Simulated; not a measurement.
**ZnSe (Stilleite): what the settings do to the optical spectrum**

Settings are changed, step by step, from a base run on ZnSe (Stilleite).

Program: an electronic-structure code. Level of theory: DFT, PBE, plane-wave PAW, default files, scalar-relativistic, independent-particle optical response without local fields. Results are calculated unless marked as measured.

## 1. The structure

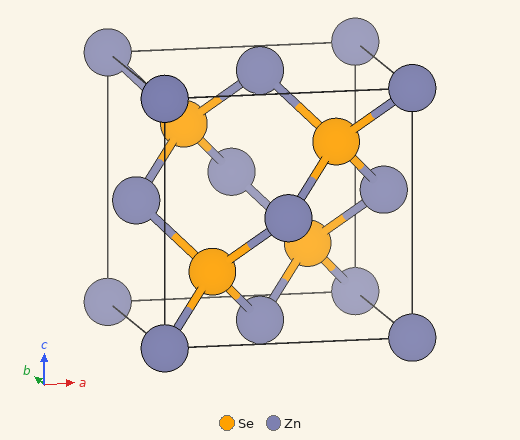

The starting structure, seen slightly off an axis (selenium orange, zinc blue). This picture shows the conventional cell, with its axes. Bonds to atoms that aren't drawn are left out. Some periodic images of atoms are drawn too.

## 2. Spectrum

The spectrum is a sum over vertical transitions between filled and empty bands at the fixed density, so many empty bands are needed.

The input, input.yaml:

```yaml
crystal:
  lattice:
    - [0.0, 2.8338, 2.8338]
    - [2.8338, 0.0, 2.8338]
    - [2.8338, 2.8338, 0.0]
  atoms:
    - { symbol: Se, position: [0.75, 0.75, 0.75] }
    - { symbol: Zn, position: [0.0, 0.0, 0.0] }
kpoints:
  mp_grid: { grid: [7, 7, 7] }
scf:
  occupations: { method: fixed }
hamiltonian:
  xc: pbe
  pseudopotentials: { kind: paw }
output:
  optics:
    e_range: [0, 14]
    de: 0.05
    sigma: 0.1
    nscf_kmesh: { grid: [8, 8, 8] }
    bands: { spectra_wanted_up_to: 14 }
```

Launch:

```bash
dft run input.yaml --threads 4 --pin off --max-ram 8192MiB --backend cpu --events-out ev --progress --plain --runs-dir out
```

Numbers of over 12 decimals in the logs are rounded to 6 here.

The log of the run:

```text
[...]
Crystal: 2 atoms, lattice volume = 45.513 Å³
Basis set: ecut = 420 eV, 893 PW (Γ)
Bands: 18, of which v1, the nominal top of the filled ones, is band 14 counted from 1 (13 counted from 0)
[...]
Space group: F-43m (ITA 216), of the structure as read, at distance tolerance 3.6e-5 Å
k-points: 20 of 343 (time reversal used)
[...]
preconditioner: auto → none  [insulator: Δε(μ)=1.281 eV  Ē_g=11.914 eV  n_scr=14 (ndim 8)  ℏωp=23.4 eV  f_vac=0.121  ε∞_Penn≈4.8]
[...]
SCF 1 converged in 9 iterations: F = -8789.524996 eV  dr2 = 3.36e-13
[...]
SCF converged after 9 iterations
Free energy (F): -8789.524996 eV
[...]
Fermi energy:    6.779393 eV
[...]
(head of the table of spectra)
# eps_inf(xx yy zz) = 7.654807 7.654807 7.654807
# eps_inf_bands = all
# eps_inf_summed_bands(xx yy zz) = 7.571407 7.571407 7.571407
# eps_inf_completed(xx yy zz) = 7.654807 7.654807 7.654807
# k_sum = mesh_cells
# eps2_relative_error = 0.0019
# eps_inf_relative_error = 0.0037
# f_sum_n_eff(xx yy zz) = 9.638251 9.638251 9.638251 of n_electrons = 28.000000
# f_sum_n_eff_momentum_only(xx yy zz) = 8.564372 8.564372 8.564372
# n_bands = 30
# n_bands_set_by = photon_energy
# valid_up_to_ev = 23.839522
# evaluated_top_ev = 75.350000
# all_electron_strengths = true
# band_completion = completed
# lanczos_steps = 8
# wanted_up_to_ev = 14.000000
# change_inside_cells = 0.0002 (estimated)
```

Elapsed: 5.5 s, on 4 threads of Arm Neoverse V2, shared host; peak memory 0.62 GiB; 20 s of CPU time.

Numbers from this step:

| Quantity | Value |
| --- | --- |
| electronic dielectric constant ε∞, mean over x, y and z (by symmetry where fewer were run) | 7.655 |
| absorption onset, first axis (α over 10⁴ cm⁻¹, or the direct gap if that lies higher) | 1.345 eV |
| main peak of Im epsilon, first axis | 5.385 eV |
| photocurrent from vertical transitions in a film 500 nm thick on a perfect mirror (two passes), AM1.5G, no front reflection, all carriers collected | 33.67 mA/cm² |
| least direct gap on the mesh | 1.288 eV |
| bands summed | 30 |
| spectra valid up to | 23.84 eV |
| program's estimate of the k-sum error in Im epsilon | 0.19 % |
| electrons in the f-sum | 9.638 |

The Im ε, any direction has structure finer than the step of the table below, so its rows give means over 0.5 eV, whole bins alone (the curve runs from 0 to 14 eV). Peaks (eV: height): 5.40: 23.6, 6.95: 10.3.

The Im ε, any direction by photon energy; means over each step:

| photon energy (eV) | Im ε, any direction |
| --- | --- |
| 0.5 | 0 |
| 1.0 | 0.0105 |
| 1.5 | 0.780 |
| 2.0 | 1.37 |
| 2.5 | 1.82 |
| 3.0 | 2.82 |
| 3.5 | 7.28 |
| 4.0 | 6.93 |
| 4.5 | 6.14 |
| 5.0 | 8.22 |
| 5.5 | 17.7 |
| 6.0 | 9.09 |
| 6.5 | 6.28 |
| 7.0 | 8.72 |
| 7.5 | 7.03 |
| 8.0 | 4.96 |
| 8.5 | 3.77 |
| 9.0 | 2.71 |
| 9.5 | 2.15 |
| 10.0 | 2.33 |
| 10.5 | 1.92 |
| 11.0 | 1.36 |
| 11.5 | 1.33 |
| 12.0 | 1.22 |
| 12.5 | 0.949 |
| 13.0 | 0.894 |
| 13.5 | 0.771 |

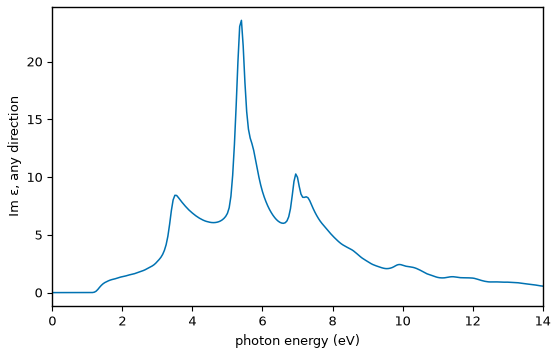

Im ε, any direction, plotted against photon energy.

## 3. Scissors of 0.4 eV

A scissors shift moves all empty bands up rigidly, as a cheap stand-in for the quasiparticle correction.

Edit input.yaml of step 2 so:

```diff
@@ -20,2 +20,3 @@
     sigma: 0.1
+    scissors: 0.4
     nscf_kmesh: { grid: [8, 8, 8] }
```

The log of the run:

```text
[...]
Crystal: 2 atoms, lattice volume = 45.513 Å³
Basis set: ecut = 420 eV, 893 PW (Γ)
Bands: 18, of which v1, the nominal top of the filled ones, is band 14 counted from 1 (13 counted from 0)
[...]
k-points: 20 of 343 (time reversal used)
[...]
SCF 1 converged in 9 iterations: F = -8789.524996 eV  dr2 = 3.36e-13
[...]
SCF converged after 9 iterations
Free energy (F): -8789.524996 eV
[...]
Fermi energy:    6.779393 eV
[...]
(head of the table of spectra)
# eps_inf(xx yy zz) = 7.133533 7.133533 7.133533
# eps_inf_bands = all
# eps_inf_summed_bands(xx yy zz) = 7.047333 7.047333 7.047333
# eps_inf_completed(xx yy zz) = 7.133533 7.133533 7.133533
# k_sum = mesh_cells
# eps2_relative_error = 0.0019
# eps_inf_relative_error = 0.0038
# f_sum_n_eff(xx yy zz) = 9.514125 9.514125 9.514125 of n_electrons = 28.000000
# f_sum_n_eff_momentum_only(xx yy zz) = 8.487705 8.487705 8.487705
# n_bands = 29
# n_bands_set_by = photon_energy
# valid_up_to_ev = 23.208883
# evaluated_top_ev = 75.650000
# all_electron_strengths = true
# band_completion = completed
# lanczos_steps = 8
# wanted_up_to_ev = 14.000000
# change_inside_cells = 0.0002 (estimated)
```

The job ended after 5.4 s (4 threads; peak memory 0.61 GiB; 19 s of CPU time).

This step gave:

* electronic dielectric constant ε∞, mean over x, y and z (by symmetry where fewer were run): 7.134
* absorption onset, first axis (α over 10⁴ cm⁻¹, or the direct gap if that lies higher): 1.717 eV
* main peak of Im epsilon, first axis: 5.785 eV
* photocurrent from vertical transitions in a film 500 nm thick on a perfect mirror (two passes), AM1.5G, no front reflection, all carriers collected: 21.45 mA/cm²
* least direct gap on the mesh: 1.688 eV
* bands summed: 29
* spectra valid up to: 23.21 eV
* electrons in the f-sum: 9.514

The Im ε has structure finer than the step of the table below, so its rows give means over 0.5 eV, whole bins alone (the curve runs from 0 to 14 eV). Peaks (eV: height): base run 5.40: 23.6, 6.95: 10.3; scissors of 0.4 eV 5.80: 23.6, 7.35: 10.3.

The runs together. The Im ε by photon energy; means over each step:

| photon energy (eV) | base run | scissors of 0.4 eV |
| --- | --- | --- |
| 0.5 | 0 | 0 |
| 1.0 | 0.0105 | 0 |
| 1.5 | 0.780 | 0.0665 |
| 2.0 | 1.37 | 0.965 |
| 2.5 | 1.82 | 1.45 |
| 3.0 | 2.82 | 1.94 |
| 3.5 | 7.28 | 3.36 |
| 4.0 | 6.93 | 7.78 |
| 4.5 | 6.14 | 6.69 |
| 5.0 | 8.22 | 6.13 |
| 5.5 | 17.7 | 10.9 |
| 6.0 | 9.09 | 16.0 |
| 6.5 | 6.28 | 8.12 |
| 7.0 | 8.72 | 6.42 |
| 7.5 | 7.03 | 8.88 |
| 8.0 | 4.96 | 6.52 |
| 8.5 | 3.77 | 4.66 |
| 9.0 | 2.71 | 3.56 |
| 9.5 | 2.15 | 2.54 |
| 10.0 | 2.33 | 2.17 |
| 10.5 | 1.92 | 2.30 |
| 11.0 | 1.36 | 1.79 |
| 11.5 | 1.33 | 1.33 |
| 12.0 | 1.22 | 1.32 |
| 12.5 | 0.949 | 1.17 |
| 13.0 | 0.894 | 0.928 |
| 13.5 | 0.771 | 0.882 |

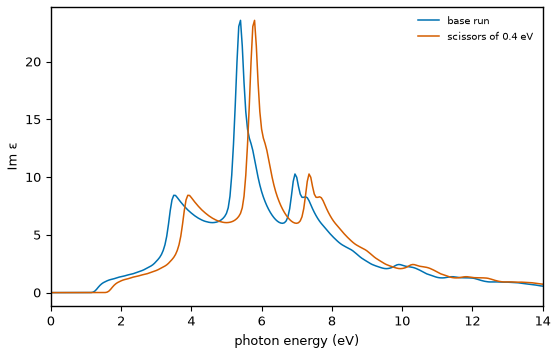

Im ε against photon energy.

ε∞ goes from 7.65 to 7.13, the least direct gap goes from 1.29 to 1.69 eV, the onset goes from 1.34 to 1.72 eV and the main peak goes from 5.38 to 5.78 eV, at about the same cost.

## 4. Scissors of 0.8 eV

The gap is opened by hand; the transitions move up and the static response falls.

Edit input.yaml of step 3 so:

```diff
@@ -20,3 +20,3 @@
     sigma: 0.1
-    scissors: 0.4
+    scissors: 0.8
     nscf_kmesh: { grid: [8, 8, 8] }
```

The log of the run:

```text
[...]
Crystal: 2 atoms, lattice volume = 45.513 Å³
Basis set: ecut = 420 eV, 893 PW (Γ)
Bands: 18, of which v1, the nominal top of the filled ones, is band 14 counted from 1 (13 counted from 0)
[...]
k-points: 20 of 343 (time reversal used)
[...]
SCF 1 converged in 9 iterations: F = -8789.524996 eV  dr2 = 3.36e-13
[...]
SCF converged after 9 iterations
Free energy (F): -8789.524996 eV
[...]
Fermi energy:    6.779393 eV
[...]
(head of the table of spectra)
# eps_inf(xx yy zz) = 6.702114 6.702114 6.702114
# eps_inf_bands = all
# eps_inf_summed_bands(xx yy zz) = 6.616558 6.616558 6.616558
# eps_inf_completed(xx yy zz) = 6.702114 6.702114 6.702114
# k_sum = mesh_cells
# eps2_relative_error = 0.0019
# eps_inf_relative_error = 0.0039
# f_sum_n_eff(xx yy zz) = 9.514125 9.514125 9.514125 of n_electrons = 28.000000
# f_sum_n_eff_momentum_only(xx yy zz) = 8.487705 8.487705 8.487705
# n_bands = 29
# n_bands_set_by = photon_energy
# valid_up_to_ev = 23.608883
# evaluated_top_ev = 76.050000
# all_electron_strengths = true
# band_completion = completed
# lanczos_steps = 7
# wanted_up_to_ev = 14.000000
# change_inside_cells = 0.0001 (estimated)
```

Run time: 5.3 s. Hardware: 4 threads; peak memory 0.61 GiB.

Numbers from this step:

| Quantity | Value |
| --- | --- |
| electronic dielectric constant ε∞, mean over x, y and z (by symmetry where fewer were run) | 6.702 |
| absorption onset, first axis (α over 10⁴ cm⁻¹, or the direct gap if that lies higher) | 2.100 eV |
| main peak of Im epsilon, first axis | 6.185 eV |
| photocurrent from vertical transitions in a film 500 nm thick on a perfect mirror (two passes), AM1.5G, no front reflection, all carriers collected | 12.10 mA/cm² |
| least direct gap on the mesh | 2.088 eV |
| spectra valid up to | 23.61 eV |

The Im ε has structure finer than the step of the table below, so its rows give means over 1 eV, whole bins alone (the curve runs from 0 to 14 eV). Peaks (eV: height): base run 5.4: 23.6, 7.0: 10.3; scissors of 0.8 eV 6.2: 23.6, 7.8: 10.3.

The runs together. Table of Im ε by photon energy; means over each step:

| photon energy (eV) | base run | scissors of 0.8 eV |
| --- | --- | --- |
| 1 | 0.136 | 0 |
| 2 | 1.36 | 0.338 |
| 3 | 3.51 | 1.55 |
| 4 | 7.04 | 4.76 |
| 5 | 10.9 | 6.62 |
| 6 | 9.72 | 12.6 |
| 7 | 7.82 | 7.99 |
| 8 | 5.06 | 7.90 |
| 9 | 2.79 | 4.49 |
| 10 | 2.22 | 2.49 |
| 11 | 1.46 | 2.16 |
| 12 | 1.18 | 1.36 |
| 13 | 0.883 | 1.10 |

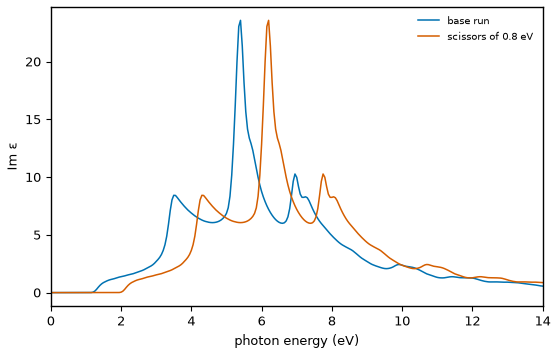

Im ε, plotted against photon energy.

ε∞ goes from 7.65 to 6.70, the least direct gap goes from 1.29 to 2.09 eV, the onset goes from 1.34 to 2.10 eV and the main peak goes from 5.38 to 6.18 eV, at about the same cost.

## 5. Scissors of 1.2 eV

Edit input.yaml of step 4 so:

```diff
@@ -20,3 +20,3 @@
     sigma: 0.1
-    scissors: 0.8
+    scissors: 1.2
     nscf_kmesh: { grid: [8, 8, 8] }
```

The log of the run:

```text
[...]
Crystal: 2 atoms, lattice volume = 45.513 Å³
Basis set: ecut = 420 eV, 893 PW (Γ)
Bands: 18, of which v1, the nominal top of the filled ones, is band 14 counted from 1 (13 counted from 0)
[...]
k-points: 20 of 343 (time reversal used)
[...]
SCF 1 converged in 9 iterations: F = -8789.524996 eV  dr2 = 3.36e-13
[...]
SCF converged after 9 iterations
Free energy (F): -8789.524996 eV
[...]
Fermi energy:    6.779393 eV
[...]
(head of the table of spectra)
# eps_inf(xx yy zz) = 6.335962 6.335962 6.335962
# eps_inf_bands = all
# eps_inf_summed_bands(xx yy zz) = 6.247293 6.247293 6.247293
# eps_inf_completed(xx yy zz) = 6.335962 6.335962 6.335962
# k_sum = mesh_cells
# eps2_relative_error = 0.0019
# eps_inf_relative_error = 0.0038
# f_sum_n_eff(xx yy zz) = 9.381243 9.381243 9.381243 of n_electrons = 28.000000
# f_sum_n_eff_momentum_only(xx yy zz) = 8.404843 8.404843 8.404843
# n_bands = 28
# n_bands_set_by = photon_energy
# valid_up_to_ev = 21.723449
# evaluated_top_ev = 74.850000
# all_electron_strengths = true
# band_completion = completed
# lanczos_steps = 8
# wanted_up_to_ev = 14.000000
# change_inside_cells = 0.0001 (estimated)
```

Run time: 5.2 s. Hardware: 4 threads; peak memory 0.61 GiB; 19 s of CPU time.

Read-outs, printed or worked out from the files:

| Quantity | Value |
| --- | --- |
| electronic dielectric constant ε∞, mean over x, y and z (by symmetry where fewer were run) | 6.336 |
| absorption onset, first axis (α over 10⁴ cm⁻¹, or the direct gap if that lies higher) | 2.488 eV |
| main peak of Im epsilon, first axis | 6.585 eV |
| photocurrent from vertical transitions in a film 500 nm thick on a perfect mirror (two passes), AM1.5G, no front reflection, all carriers collected | 6.081 mA/cm² |
| least direct gap on the mesh | 2.488 eV |
| bands summed | 28 |
| spectra valid up to | 21.72 eV |
| electrons in the f-sum | 9.381 |

The Im ε has structure finer than the step of the table below, so its rows give means over 1 eV, whole bins alone (the curve runs from 0 to 14 eV). Peaks (eV: height): base run 5.4: 23.6, 7.0: 10.3; scissors of 1.2 eV 6.6: 23.6, 8.2: 10.3.

The runs together. The Im ε by photon energy; means over each step:

| photon energy (eV) | base run | scissors of 1.2 eV |
| --- | --- | --- |
| 1 | 0.136 | 0 |
| 2 | 1.36 | 0.0150 |
| 3 | 3.51 | 1.15 |
| 4 | 7.04 | 2.46 |
| 5 | 10.9 | 7.19 |
| 6 | 9.72 | 7.77 |
| 7 | 7.82 | 12.8 |
| 8 | 5.06 | 7.57 |
| 9 | 2.79 | 5.79 |
| 10 | 2.22 | 3.15 |
| 11 | 1.46 | 2.24 |
| 12 | 1.18 | 1.60 |
| 13 | 0.883 | 1.26 |

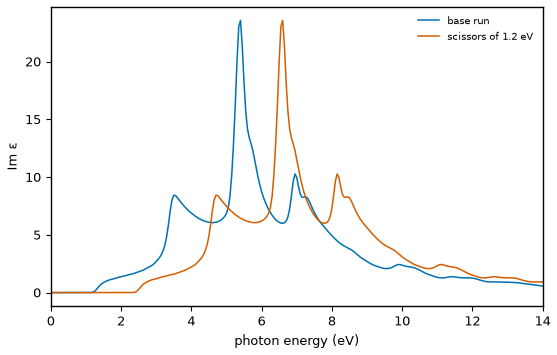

Im ε, plotted against photon energy.

ε∞ goes from 7.65 to 6.34, the least direct gap goes from 1.29 to 2.49 eV, the onset goes from 1.34 to 2.49 eV and the main peak goes from 5.38 to 6.58 eV, at about the same cost.

## 6. Scissors of 1.6 eV

Edit input.yaml of step 5 so:

```diff
@@ -20,3 +20,3 @@
     sigma: 0.1
-    scissors: 1.2
+    scissors: 1.6
     nscf_kmesh: { grid: [8, 8, 8] }
```

The log of the run:

```text
[...]
Crystal: 2 atoms, lattice volume = 45.513 Å³
Basis set: ecut = 420 eV, 893 PW (Γ)
Bands: 18, of which v1, the nominal top of the filled ones, is band 14 counted from 1 (13 counted from 0)
[...]
k-points: 20 of 343 (time reversal used)
[...]
SCF 1 converged in 9 iterations: F = -8789.524996 eV  dr2 = 3.36e-13
[...]
SCF converged after 9 iterations
Free energy (F): -8789.524996 eV
[...]
Fermi energy:    6.779393 eV
[...]
(head of the table of spectra)
# eps_inf(xx yy zz) = 6.019985 6.019985 6.019985
# eps_inf_bands = all
# eps_inf_summed_bands(xx yy zz) = 5.931961 5.931961 5.931961
# eps_inf_completed(xx yy zz) = 6.019985 6.019985 6.019985
# k_sum = mesh_cells
# eps2_relative_error = 0.0019
# eps_inf_relative_error = 0.0040
# f_sum_n_eff(xx yy zz) = 9.381243 9.381243 9.381243 of n_electrons = 28.000000
# f_sum_n_eff_momentum_only(xx yy zz) = 8.404843 8.404843 8.404843
# n_bands = 28
# n_bands_set_by = photon_energy
# valid_up_to_ev = 22.123449
# evaluated_top_ev = 75.250000
# all_electron_strengths = true
# band_completion = completed
# lanczos_steps = 7
# wanted_up_to_ev = 14.000000
# change_inside_cells = 0.0001 (estimated)
```

Elapsed: 5.2 s, on 4 threads; peak memory 0.61 GiB; 19 s of CPU time.

Read-outs, printed or worked out from the files:

```
electronic dielectric constant ε∞, mean over x, y and z (by symmetry where fewer were run)                                                          : 6.020
absorption onset, first axis (α over 10⁴ cm⁻¹, or the direct gap if that lies higher)                                                               : 2.888 eV
main peak of Im epsilon, first axis                                                                                                                 : 6.985 eV
photocurrent from vertical transitions in a film 500 nm thick on a perfect mirror (two passes), AM1.5G, no front reflection, all carriers collected : 2.411 mA/cm²
least direct gap on the mesh                                                                                                                        : 2.888 eV
spectra valid up to                                                                                                                                 : 22.12 eV
```

[end of part 1 of 2]

[Logs are printed without paths, hosts, clocks, repeated set-up lines and the standing remarks that a program may print on its own settings, such as how far it seeks lower states.]

[Hosts, paths, dates, database ids (printed as entryN), source tags and the programs' standing remarks are cut or masked in the printed files.]
